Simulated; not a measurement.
Run report: GdAlNi$_{4}$, single-point calculation (part 1 of 2)

System: GdAlNi$_{4}$ (Cmmm, 6 atoms in the cell).
Method: DFT PBEsol, scalar-relativistic, plane waves, PAW, spin-polarised.

The structure derives from a Materials Project entry. Figures and captions count atoms from 1; the log counts them from 0 in places.

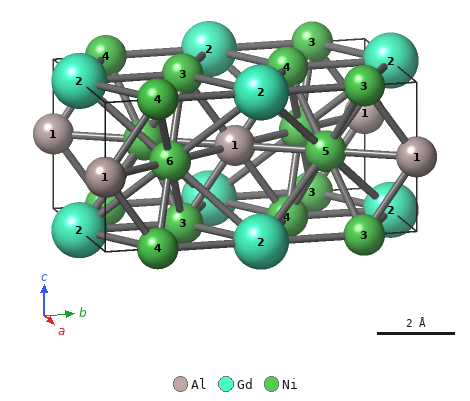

Fig. 1: The input geometry (ball-and-stick view of the cell 2 times as large as that of the calculation, set on its symmetry axes, seen slightly off an axis; atoms are numbered from 1 in the order of the input). An atom can appear more than once, as a periodic image.

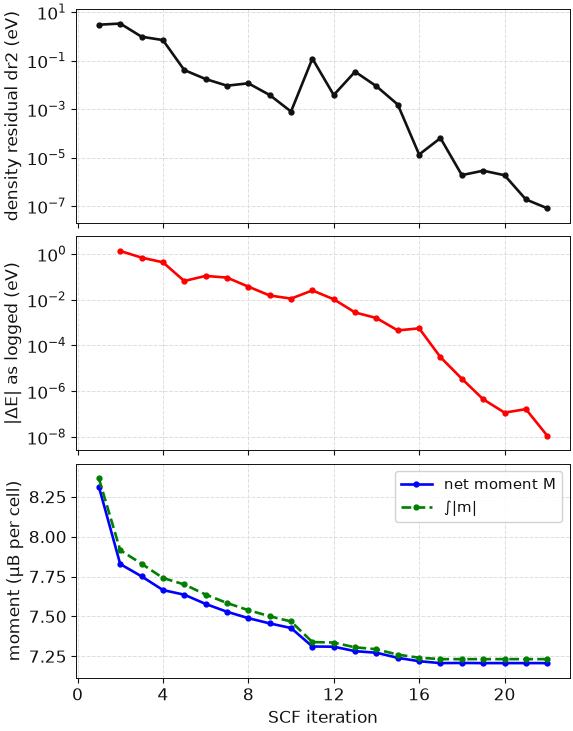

Fig. 2: Convergence of the self-consistent field: density residual dr2, size of the energy change and magnetic moment against the SCF iteration. The residual falls unevenly and jumps up by a factor of two or more 3 times on the way down. The net moment goes from 8.3 to 7.2 μB per cell.

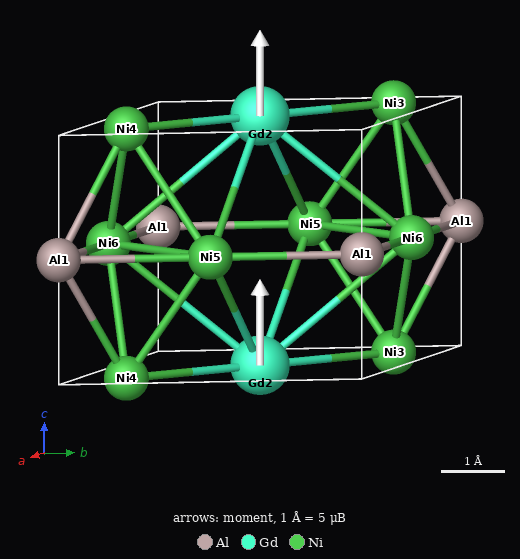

Fig. 3: Magnetic moments of the sites as white arrows (ball-and-stick view of the cell of the calculation, seen slightly off an axis; atoms are numbered from 1 in the order of the input); small moments hardly show. The run is collinear, so the axis drawn is arbitrary. Site moments: Gd2 (6.93 μB). They are counted near the atoms and needn't add up to the moment of the cell.

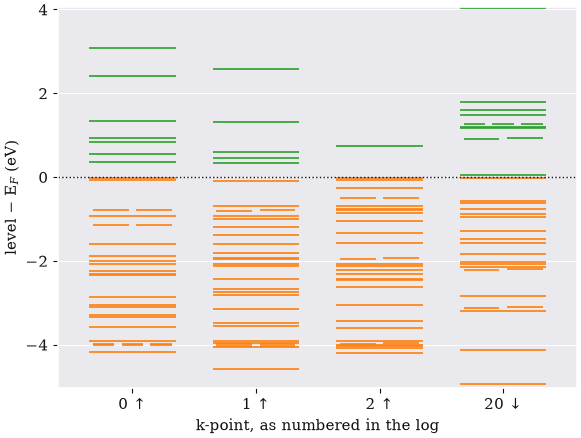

Fig. 4: Kohn–Sham levels near the Fermi level (dotted) at the few k-points that the log prints; levels within 0.02 eV of each other stand side by side. The system is metallic on the full mesh.

The input that produced these results follows, with the program's output.

**The input**
```yaml
crystal:
  lattice:
    - [2.5069096, -4.2090112, 0.0]
    - [2.5069096, 4.2090112, 0.0]
    - [0.0, 0.0, 3.99907566]
  atoms:
    - { symbol: Al, position: [0.0, 0.0, 0.5] }
    - { symbol: Gd, position: [0.5, 0.5, 0.0], spin: 7.0 }
    - { symbol: Ni, position: [0.16831629, 0.83168371, 0.0], spin: 0.8 }
    - { symbol: Ni, position: [0.83168371, 0.16831629, 0.0], spin: 0.8 }
    - { symbol: Ni, position: [0.0, 0.5, 0.5], spin: 0.8 }
    - { symbol: Ni, position: [0.5, 0.0, 0.5], spin: 0.8 }
basis:
  ecutwfc: 420
kpoints:
  mp_grid: { grid: [4, 4, 4] }
hamiltonian:
  xc: pbesol
scf:
  occupations: { method: gaussian, width: 0.1 }
  lower_state_search: "off"
output:
  forces: true
  stress: true
  eigenvalues: true
  populations: true
  hubbard: { sites: [{ species: Gd, l: f }] }
magnetization:
  spin_polarized: true
```

Launched with:
```bash
dft run input.yaml --threads 8 --pin off --max-ram 14336MiB --backend cpu --events-out ev --progress --plain --runs-dir out
```

**The program's output**
```
Gd: projections on atomic orbitals take those of the free atom [Kr 4d10] 4f7 5s2 5p6 5d1 6s2, of charge +0.00 (hamiltonian.pseudopotentials.projection_atoms); the dataset's partial waves leave at most 2.5e-4 of an orbital's norm unspanned inside its sphere
Engine: dft, aarch64-unknown-linux-gnu
Pseudopotentials: kind: paw
Pseudopotential: Al, paw, valence charge 3, recommended cutoff 420 eV (normal), Al.paw
Pseudopotential: Gd, paw, valence charge 18, recommended cutoff 420 eV (normal), Gd.paw
Pseudopotential: Ni, paw, valence charge 18, recommended cutoff 420 eV (normal), Ni.paw
Functional definition: PBEsol
  exchange = pbesol_x
  correlation = pbesol_c
Crystal: 6 atoms, lattice volume = 84.393 Å³
Basis set: ecut = 420 eV, 1667 PW (Γ), exchange–correlation on 72×72×54 points (8 copies of the dense FFT grid, shifted against one another)
Bands: 62, of which v1, the nominal top of the filled ones, is band 47 counted from 1 (46 counted from 0)
Symmetry: 8 space group operations
Space group: Cmmm (ITA 65), of the structure as read, at distance tolerance 4.4e-5 Å
Magnetic group: BNS 65.481 (UNI 579), of the structure as read, at distance tolerance 4.4e-5 Å
k-points: 21 of 64
Non-local potential: Al, projectors of the file, l = 0: 2, l = 1: 2, l = 2: 1
Non-local potential: Gd, projectors of the file, l = 0: 3, l = 1: 2, l = 2: 2, l = 3: 3
Non-local potential: Ni, projectors of the file, l = 0: 3, l = 1: 2, l = 2: 3, l = 3: 1
PAW form: soft (Blöchl's): semilocal exchange-correlation on the pseudo side does not see the compensation charge
PAW frozen core: Al, regenerated for the run's functional, and the local potential with it (the file was generated under x = pbe(κ = 0.804, μ = 0.2195149727645171), c = pbe(β = 0.06672455060314922))
PAW frozen core: Gd, regenerated for the run's functional, and the local potential with it (the file was generated under x = pbe(κ = 0.804, μ = 0.2195149727645171), c = pbe(β = 0.06672455060314922))
PAW frozen core: Ni, regenerated for the run's functional, and the local potential with it (the file was generated under x = pbe(κ = 0.804, μ = 0.2195149727645171), c = pbe(β = 0.06672455060314922))
PAW one-centre angular grid: Al, 110 points (default); XC on 64 Gauss nodes
PAW one-centre angular grid: Gd, 590 points (default); XC on 64 Gauss nodes
PAW one-centre angular grid: Ni, 590 points (default); XC on 64 Gauss nodes
Initial density: superposition of atomic densities (chi_scale 0.1, normalization cell, long waves kept (reshape's long-wave potential 0.00 eV rms))
Starting moments: Σ|m| = 10.2 μB on 5 of 6 sites
Initial wavefunctions: pseudopotential atomic-orbital guess
Functional: x = pbesol(κ = 0.804, μ = 0.12345679012345678), c = pbesol(β = 0.046)
```

The PBEsol single point behind this (6 atoms in its input) took 4.8 s of wall time on 8 threads of Arm Neoverse V1, with a peak memory of 0.67 GiB. The host was shared with other jobs. The program was a development build.
